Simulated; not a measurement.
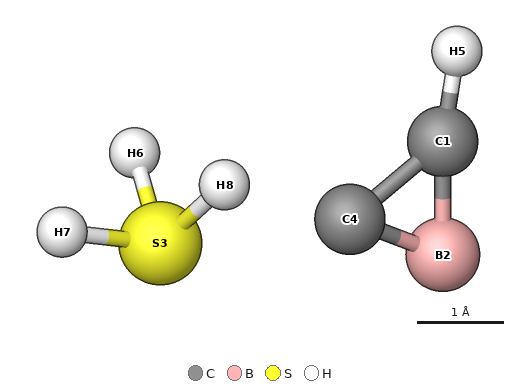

**Figure 1.** The input geometry (ball-and-stick view, seen at a tilt; atoms are numbered from 1 in the order of the input). Bond lengths as drawn: B–C 1.37 to 1.41 Å, C–C 1.48 Å, C–H 1.08 Å and H–S 1.34 to 1.38 Å.

## Single-point calculation of C2H4BS (charge +1)

C2H4BS, charge +1, computed with RHF-CCSD(T), frozen core/def2-TZVPP.

The geometry comes from this level: PBE0-D4/def2-TZVP.

The input
```yaml
crystal:
  periodic: [false, false, false]
  atoms:
    - {symbol: C, position_ang: [0.585172, 0.737806, -1.933723]}
    - {symbol: B, position_ang: [1.737368, 0.036056, -1.712599]}
    - {symbol: S, position_ang: [-0.196453, -0.745408, 1.620757]}
    - {symbol: C, position_ang: [0.781309, -0.028529, -0.683532]}
    - {symbol: H, position_ang: [-0.241685, 1.341710, -2.280375]}
    - {symbol: H, position_ang: [-1.208132, -1.072379, 0.798768]}
    - {symbol: H, position_ang: [-0.942161, -0.978888, 2.756258]}
    - {symbol: H, position_ang: [-0.450372, 0.574175, 1.635233]}
basis:
  gaussian: {orbitals: def2-TZVPP}
total_charge: 1
correlation: {method: ccsd_t}
```

Launched with:
```bash
dft run in.yaml --threads 2 --pin off --events-out ev --progress --plain --max-ram 4352MiB
```

Log
```
Functional definition: HF
  name "HF"
  cite "Fock, Z. Phys. 61, 126 (1930) doi:10.1007/BF01340294"
  parent pbe
  exchange = exact_x
  correlation = 0
1117 factors; integrals over basis functions are off by at most 1.0e-3 eV
mean field evaluation 1: about -13595.0690 eV, gradient 4.3e1 eV
mean field evaluation 2: about -13595.3523 eV, gradient 4.3e1 eV
mean field evaluation 4: about -13600.6816 eV, gradient 5.1e0 eV
mean field evaluation 8: about -13600.8103 eV, gradient 4.4e-1 eV
mean field evaluation 16: about -13600.8139 eV, gradient 1.9e-6 eV
mean field evaluation 32: about -13593.9740 eV, gradient 7.0e0 eV
mean field -13600.81389036 eV, -499.8206915079 hartree, gradient 1.9e-6 eV, S^2 0.000000; 0 other end points of the search recorded, 0 dependent functions left out; unrestricted orbitals would lower it
8 core orbitals not correlated: weight in the atoms' cores, before any rotation towards them, 1.000 or more for the frozen orbitals, at most 0.000 for the correlated occupied ones
reference -13600.81389036 eV, -499.8206915079 hartree; 10, 10 occupied and 173, 173 virtual orbitals, 1117 factors
second order -15.70262093 eV of doubles, -0.00000000 eV of singles
cycle   1  -16.07424400 eV  change   -3.7e-1 eV  update   1.1e-1
cycle   2  -16.59424967 eV  change   -5.2e-1 eV  update   3.7e-2
cycle   3  -16.72773107 eV  change   -1.3e-1 eV  update   2.3e-2
cycle   4  -16.72117672 eV  change    6.6e-3 eV  update   8.7e-3
cycle   5  -16.72182901 eV  change   -6.5e-4 eV  update   6.0e-3
cycle   6  -16.72250617 eV  change   -6.8e-4 eV  update   3.0e-3
cycle   7  -16.72218822 eV  change    3.2e-4 eV  update   1.9e-3
cycle   8  -16.72279005 eV  change   -6.0e-4 eV  update   1.2e-3
cycle   9  -16.72300605 eV  change   -2.2e-4 eV  update   6.1e-4
cycle  10  -16.72272568 eV  change    2.8e-4 eV  update   2.3e-4
cycle  11  -16.72288346 eV  change   -1.6e-4 eV  update   1.0e-4
cycle  12  -16.72290800 eV  change   -2.5e-5 eV  update   4.1e-5
cycle  13  -16.72294384 eV  change   -3.6e-5 eV  update   2.0e-5
cycle  14  -16.72294964 eV  change   -5.8e-6 eV  update   7.2e-6
```

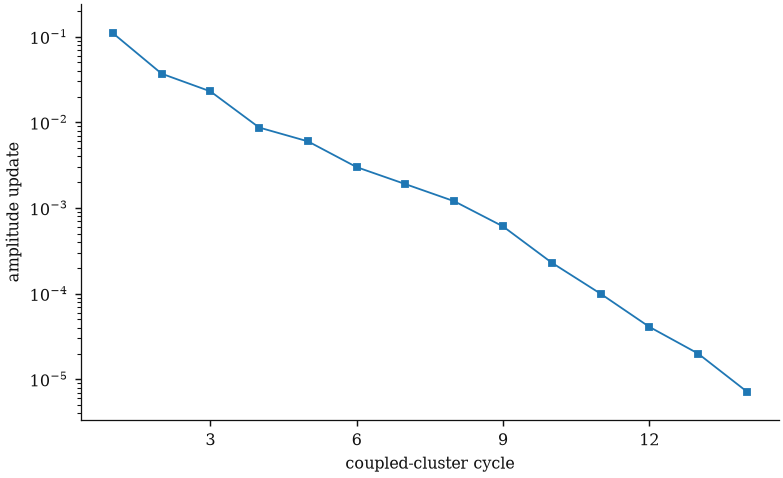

**Figure 2.** Convergence of the coupled-cluster equations: amplitude update against the coupled-cluster cycle. The residual falls at every step.

```
perturbative correction -0.93929046 eV, -0.0345182876 hartree
Total energy: -13618.47613046 eV, -500.4697668597 hartree
```

Key numbers

| quantity | value |
| --- | --- |
| outcome | converged |
| total energy | −13618.4761 eV |
| mean-field energy | −13600.8139 eV |
| CCSD correlation | −16.7229 eV |
| (T) correction | −0.9393 eV |
| T1 diagnostic | 0.020 |
| SCF solution under orbital rotations | stable within restricted orbitals |
| hardware | 2 threads of Arm Neoverse V1, 23 GiB of memory available, shared host |
| wall time | 48 s (CPU time 94 s) |
| peak memory | 2 GiB |
